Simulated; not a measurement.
# CdSe: single points about a listed cell

Aim: see how energy, forces, stress and gap of CdSe answer to moves of single atoms, further strains and shifts, swapped elements, distortions that keep the symmetry. Nothing is relaxed unless a step says so.

Computed with an electronic-structure code (DFT PBE, scalar-relativistic, plane waves, PAW, unless a step's input says otherwise).

## (1) Starting point

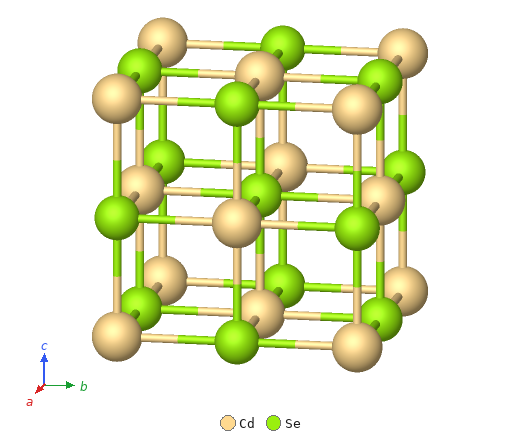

The starting structure, seen slightly off an axis (cadmium orange, selenium green). Atoms on the faces are drawn again on the opposite ones. The cell drawn here is the conventional one.

As a file:

```cif
data_structure
_symmetry_space_group_name_H-M 'Fm-3m'
_symmetry_Int_Tables_number 225
_cell_length_a 5.7479
_cell_length_b 5.7479
_cell_length_c 5.7479
_cell_angle_alpha 90.000
_cell_angle_beta 90.000
_cell_angle_gamma 90.000
_cell_volume 189.90
loop_
_atom_site_label
_atom_site_type_symbol
_atom_site_symmetry_multiplicity
_atom_site_Wyckoff_symbol
_atom_site_fract_x
_atom_site_fract_y
_atom_site_fract_z
_atom_site_occupancy
Cd1 Cd 4 a 0.00000 0.00000 0.00000 1
Se1 Se 4 b 0.50000 0.00000 0.00000 1
```

The structure comes from the Materials Project (structure only).

## (2) One element swapped, cell strained: Se → O, first probe

The change: O takes all sites of Se, and lengths are scaled by 0.877 as a first guess of the size; strain xx, yy, zz, yz, xz, xy = -1.6, -1.6, -1.6, +0.0, +0.0, +0.0 %.

File input.yaml:

```yaml
crystal:
  lattice:
    - [0.0, 2.4799469801, 2.4799469801]
    - [2.4799469801, 0.0, 2.4799469801]
    - [2.4799469801, 2.4799469801, 0.0]
  atoms:
    - { symbol: Cd, position: [0.0, 0.0, 0.0] }
    - { symbol: O, position: [0.5, 0.5, 0.5] }
basis:
  ecutwfc: 420
kpoints:
  mp_grid: { grid: [6, 6, 6] }
hamiltonian:
  xc: pbe
scf:
  occupations: { method: gaussian, width: 0.1 }
output:
  forces: true
  stress: true
  eigenvalues: true
```

Launch:

```console
$ dft run input.yaml --threads 1 --pin off --max-ram 1331MiB --backend cpu --events-out ev --progress --plain --runs-dir out
```

The log of the run, shortened:

```text
[...]
SCF converged after 6 iterations
Free energy (F): -8821.308080 eV
[...]
E sigma→0 (E₀):  -8821.307405 eV
Entropy (-TS):   -0.001350 eV (-0.675 meV/atom)
Fermi energy:    9.834759 eV
[...]
--- Forces (eV/Å), atoms counted from 1 ---
  atom   1  Cd    -0.00000000    -0.00000000     0.00000000
  atom   2  O      0.00000000    -0.00000000    -0.00000000
[...]
--- Stress (GPa, compression-positive) ---
      -11.216223      -0.000000       0.000000
       -0.000000     -11.216223      -0.000000
        0.000000       0.000000     -11.216223
  P = ⅓ Tr σ = -11.2162 GPa (-112.162 kbar)
--- Band table (eV; the first three rows and the last of 16) ---
  k-point 0: bands = ["-90.6754", "-51.7576", "-51.7576", "-51.7576", "-6.6001", "3.2073", "3.2073", "3.2073", "3.4209", "3.4209", "8.9058", "8.9058", "8.9058", "9.0399", "24.0516", "25.6595", "25.6595"]
[...]
```

It took 1.7 s on 1 thread of an x86-64 CPU, shared host; peak memory 0.29 GiB.

## (3) One element swapped, cell strained: Se → O

input.yaml: that of step 2 with these lines changed.

```diff
@@ -11,3 +11,3 @@
 kpoints:
-  mp_grid: { grid: [6, 6, 6] }
+  mp_grid: { grid: [14, 14, 14] }
 hamiltonian:
```

Launch:

```console
$ dft run input.yaml --threads 1 --pin off --max-ram 1331MiB --backend cpu --events-out ev --progress --plain --runs-dir out
```

The log of the run, shortened:

```text
Warning: RAYON_NUM_THREADS=1 ignored (pool sized by the plan → 1); use --threads N
[...]
Pseudopotentials: kind: paw
Pseudopotential: Cd, paw, valence charge 20, recommended cutoff 420 eV (normal), Cd.paw
Pseudopotential: O, paw, valence charge 6, recommended cutoff 420 eV (normal), O.paw
Functional definition: PBE
[...]
Crystal: 2 atoms, lattice volume = 30.504 Å³
Basis set: ecut = 420 eV, 609 PW (Γ), exchange–correlation on 48×48×48 points (8 copies of the dense FFT grid, shifted against one another)
Bands: 17, of which v1, the nominal top of the filled ones, is band 13 counted from 1 (12 counted from 0)
Symmetry: 48 space group operations
Space group: Fm-3m (ITA 225), of the structure as read, at distance tolerance 3.1e-5 Å
k-points: 104 of 2744
[...]
SCF iter   1: F=—  HF=-8821.306027 eV  |F-HF|=—  |Δ(HF+E_count)|=         —  Δρ=1.52e-3  dr2=4.81e-4  ethr=1.77e-3  ⟨swp⟩=5.0  Hψ=7755  notcnv=0
[...]
SCF iter   6: F=-8821.306456 eV  HF=-8821.306456 eV  |F-HF|=1.76e-10  |Δ(HF+E_count)|=   8.08e-8  Δρ=1.69e-6  dr2=5.11e-10  ethr=4.00e-11  ⟨swp⟩=2.0  Hψ=5363  notcnv=0
[...]
SCF converged after 6 iterations
Free energy (F): -8821.306456 eV
[...]
E sigma→0 (E₀):  -8821.306055 eV
Entropy (-TS):   -0.000802 eV (-0.401 meV/atom)
Fermi energy:    9.831275 eV
[...]
--- Forces (eV/Å), atoms counted from 1 ---
  atom   1  Cd    -0.00000000     0.00000000     0.00000000
  atom   2  O      0.00000000    -0.00000000     0.00000000
[...]
--- Stress (GPa, compression-positive) ---
      -11.224236      -0.000000       0.000000
        0.000000     -11.224236      -0.000000
       -0.000000       0.000000     -11.224236
  P = ⅓ Tr σ = -11.2242 GPa (-112.242 kbar)
--- Band table (eV; the first three rows and the last of 104) ---
  k-point 0: bands = ["-90.6739", "-51.7563", "-51.7563", "-51.7563", "-6.5985", "3.2081", "3.2081", "3.2081", "3.4220", "3.4220", "8.9074", "8.9074", "8.9074", "9.0405", "24.0521", "25.6599", "25.6599"]
[...]
```

Run time: 5.1 s. Hardware: 1 thread of an x86-64 CPU, shared host; peak memory 0.35 GiB.

## (4) One atom moved

The change: atom 2 (Se) moved by 0.05 Å.

File input.yaml:

```yaml
crystal:
  lattice:
    - [0.0, 2.873958, 2.873958]
    - [2.873958, 0.0, 2.873958]
    - [2.873958, 2.873958, 0.0]
  atoms:
    - { symbol: Cd, position: [0.0, 0.0, 0.0] }
    - { symbol: Se, position: [0.5053323674, 0.4869570119, 0.5009481697] }
basis:
  ecutwfc: 420
kpoints:
  mp_grid: { grid: [12, 12, 12] }
hamiltonian:
  xc: pbe
scf:
  occupations: { method: gaussian, width: 0.1 }
output:
  forces: true
  stress: true
  eigenvalues: true
```

Launch:

```console
$ dft run input.yaml --threads 1 --pin off --max-ram 1331MiB --backend cpu --events-out ev --progress --plain --runs-dir out
```

The log of the run, shortened:

```text
Warning: RAYON_NUM_THREADS=1 ignored (pool sized by the plan → 1); use --threads N
[...]
Pseudopotentials: kind: paw
Pseudopotential: Cd, paw, valence charge 20, recommended cutoff 420 eV (normal), Cd.paw
Pseudopotential: Se, paw, valence charge 16, recommended cutoff 420 eV (normal), Se.paw
Functional definition: PBE
[...]
Crystal: 2 atoms, lattice volume = 47.476 Å³
Basis set: ecut = 420 eV, 941 PW (Γ), exchange–correlation on 60×60×60 points (8 copies of the dense FFT grid, shifted against one another)
Bands: 22, of which v1, the nominal top of the filled ones, is band 18 counted from 1 (17 counted from 0)
Symmetry: 1 space group operations
Space group: P1 (ITA 1), of the structure as read, at distance tolerance 3.6e-5 Å
k-points: 868 of 1728 (time reversal used)
[...]
SCF iter   1: F=—  HF=-13724.500539 eV  |F-HF|=—  |Δ(HF+E_count)|=         —  Δρ=7.94e-4  dr2=2.75e-4  ethr=1.77e-3  ⟨swp⟩=5.4  Hψ=77499  notcnv=0
[...]
SCF iter   6: F=-13724.501478 eV  HF=-13724.501478 eV  |F-HF|=3.96e-8  |Δ(HF+E_count)|=   3.26e-8  Δρ=1.11e-5  dr2=4.01e-8  ethr=2.78e-10  ⟨swp⟩=5.0  Hψ=81675  notcnv=0
[...]
SCF converged after 6 iterations
Free energy (F): -13724.501478 eV
[...]
E sigma→0 (E₀):  -13724.499988 eV
Entropy (-TS):   -0.002981 eV (-1.490 meV/atom)
Fermi energy:    10.040413 eV
[...]
--- Forces (eV/Å), atoms counted from 1 ---
  atom   1  Cd    -0.03659683     0.01871067    -0.02303845
  atom   2  Se     0.03659564    -0.01871009     0.02303772
[...]
--- Stress (GPa, compression-positive) ---
       -0.251490       0.004503      -0.005538
        0.004503      -0.317784       0.002849
       -0.005538       0.002849      -0.305384
  P = ⅓ Tr σ = -0.2916 GPa (-2.916 kbar)
--- Band table (eV; the first three rows and the last of 868) ---
  k-point 0: bands = ["-91.9077", "-52.9779", "-52.9776", "-52.9775", "-36.7318", "-36.7317", "-36.7289", "-36.7289", "-36.7288", "-2.8734", "2.1016", "2.1028", "2.1188", "2.1192", "2.1197", "9.3930", "9.3939", "9.3955", "10.1006", "18.6536", "18.6679", "18.6764"]
[...]
```

Run time: 1.9 min. Hardware: 1 thread of an x86-64 CPU, shared host; peak memory 1.1 GiB.

## (5) A distortion that keeps the symmetry

The change: strain xx, yy, zz, yz, xz, xy = -2.3, -2.3, -2.3, +0.0, +0.0, +0.0 %.

File input.yaml:

```yaml
crystal:
  lattice:
    - [0.0, 2.8078857056, 2.8078857056]
    - [2.8078857056, 0.0, 2.8078857056]
    - [2.8078857056, 2.8078857056, 0.0]
  atoms:
    - { symbol: Cd, position: [0.0, 0.0, 0.0] }
    - { symbol: Se, position: [0.5, 0.5, 0.5] }
basis:
  ecutwfc: 420
kpoints:
  mp_grid: { grid: [12, 12, 12] }
hamiltonian:
  xc: pbe
scf:
  occupations: { method: gaussian, width: 0.1 }
output:
  forces: true
  stress: true
  eigenvalues: true
  populations: true
```

Launch:

```console
$ dft run input.yaml --threads 1 --pin off --max-ram 1331MiB --backend cpu --events-out ev --progress --plain --runs-dir out
```

The log of the run, shortened:

```text
Warning: RAYON_NUM_THREADS=1 ignored (pool sized by the plan → 1); use --threads N
[...]
Pseudopotentials: kind: paw
Pseudopotential: Cd, paw, valence charge 20, recommended cutoff 420 eV (normal), Cd.paw
Pseudopotential: Se, paw, valence charge 16, recommended cutoff 420 eV (normal), Se.paw
Functional definition: PBE
[...]
Crystal: 2 atoms, lattice volume = 44.276 Å³
Basis set: ecut = 420 eV, 893 PW (Γ), exchange–correlation on 54×54×54 points (8 copies of the dense FFT grid, shifted against one another)
Bands: 22, of which v1, the nominal top of the filled ones, is band 18 counted from 1 (17 counted from 0)
Symmetry: 48 space group operations
Space group: Fm-3m (ITA 225), of the structure as read, at distance tolerance 3.5e-5 Å
k-points: 72 of 1728
[...]
SCF iter   1: F=—  HF=-13724.463167 eV  |F-HF|=—  |Δ(HF+E_count)|=         —  Δρ=8.42e-4  dr2=2.36e-4  ethr=1.77e-3  ⟨swp⟩=5.4  Hψ=6448  notcnv=0
[...]
SCF iter   6: F=-13724.464066 eV  HF=-13724.464066 eV  |F-HF|=2.29e-8  |Δ(HF+E_count)|=   2.26e-7  Δρ=8.86e-6  dr2=3.45e-8  ethr=2.78e-10  ⟨swp⟩=2.2  Hψ=5819  notcnv=0
[...]
SCF converged after 6 iterations
Free energy (F): -13724.464066 eV
[...]
E sigma→0 (E₀):  -13724.462569 eV
Entropy (-TS):   -0.002993 eV (-1.496 meV/atom)
Fermi energy:    11.239759 eV
[...]
--- Forces (eV/Å), atoms counted from 1 ---
  atom   1  Cd     0.00000000    -0.00000000     0.00000000
  atom   2  Se    -0.00000000     0.00000000     0.00000000
[...]
--- Stress (GPa, compression-positive) ---
        4.503445       0.000000      -0.000000
        0.000000       4.503445       0.000000
        0.000000      -0.000000       4.503445
  P = ⅓ Tr σ = 4.5034 GPa (45.034 kbar)
--- Band table (eV; the first three rows and the last of 72) ---
[... band rows left out ...]
[...]
--- Löwdin populations: 2 sites ---
  site symbol       q [e]
     0     Cd     18.7785
     1     Se     17.0378
  spilling = 0.005103 (of n_electrons = 36.000000)
```

It took 9 s on 1 thread of an x86-64 CPU, shared host; peak memory 0.37 GiB.

Per atom:

| atom | Löwdin electrons |
| --- | --- |
| Cd1 | 18.78 |
| Se2 | 17.04 |

The Löwdin counts miss 0.18 of the 36 electrons, which the atomic orbitals do not span, so they are no charges.

## (6) One atom moved

The change: atom 2 (Se) moved by 0.23 Å.

File input.yaml:

```yaml
crystal:
  lattice:
    - [0.0, 2.873958, 2.873958]
    - [2.873958, 0.0, 2.873958]
    - [2.873958, 2.873958, 0.0]
  atoms:
    - { symbol: Cd, position: [0.0, 0.0, 0.0] }
    - { symbol: Se, position: [0.5391446222, 0.4608553778, 0.5391446222] }
basis:
  ecutwfc: 420
kpoints:
  mp_grid: { grid: [12, 12, 12] }
hamiltonian:
  xc: pbe
scf:
  occupations: { method: gaussian, width: 0.1 }
output:
  forces: true
  stress: true
  eigenvalues: true
```

Launch:

```console
$ dft run input.yaml --threads 1 --pin off --max-ram 1331MiB --backend cpu --events-out ev --progress --plain --runs-dir out
```

The log of the run, shortened:

```text
Warning: RAYON_NUM_THREADS=1 ignored (pool sized by the plan → 1); use --threads N
[...]
Pseudopotentials: kind: paw
Pseudopotential: Cd, paw, valence charge 20, recommended cutoff 420 eV (normal), Cd.paw
Pseudopotential: Se, paw, valence charge 16, recommended cutoff 420 eV (normal), Se.paw
Functional definition: PBE
[...]
Crystal: 2 atoms, lattice volume = 47.476 Å³
Basis set: ecut = 420 eV, 941 PW (Γ), exchange–correlation on 60×60×60 points (8 copies of the dense FFT grid, shifted against one another)
Bands: 22, of which v1, the nominal top of the filled ones, is band 18 counted from 1 (17 counted from 0)
Symmetry: 8 space group operations
Space group: I4mm (ITA 107), of the structure as read, at distance tolerance 3.6e-5 Å
k-points: 163 of 1728 (time reversal used)
[...]
SCF iter   1: F=—  HF=-13724.467237 eV  |F-HF|=—  |Δ(HF+E_count)|=         —  Δρ=8.60e-4  dr2=2.68e-4  ethr=1.77e-3  ⟨swp⟩=5.5  Hψ=14666  notcnv=0
[...]
SCF iter   6: F=-13724.468299 eV  HF=-13724.468299 eV  |F-HF|=4.51e-8  |Δ(HF+E_count)|=   3.98e-7  Δρ=9.64e-6  dr2=3.59e-8  ethr=2.78e-10  ⟨swp⟩=2.7  Hψ=13568  notcnv=0
[...]
SCF converged after 6 iterations
Free energy (F): -13724.468299 eV
[...]
E sigma→0 (E₀):  -13724.467449 eV
Entropy (-TS):   -0.001701 eV (-0.850 meV/atom)
Fermi energy:    10.042328 eV
[...]
--- Forces (eV/Å), atoms counted from 1 ---
  atom   1  Cd     0.00000000     0.37640254     0.00000000
  atom   2  Se    -0.00000000    -0.37636994    -0.00000000
[...]
--- Stress (GPa, compression-positive) ---
       -0.523005       0.000000       0.000000
        0.000000       3.352518       0.000000
        0.000000       0.000000      -0.523005
  P = ⅓ Tr σ = 0.7688 GPa (7.688 kbar)
--- Band table (eV; the first three rows and the last of 163) ---
  k-point 0: bands = ["-91.9161", "-52.9909", "-52.9846", "-52.9846", "-36.7200", "-36.7150", "-36.7150", "-36.7137", "-36.7110", "-2.8954", "2.0282", "2.0876", "2.0876", "2.1043", "2.1178", "9.4106", "9.4529", "9.4529", "10.1334", "18.3385", "18.3385", "18.6141"]
[...]
```

Wall time 24 s (1 thread of an x86-64 CPU, shared host); peak memory 0.48 GiB.

[end of part 1 of 2]
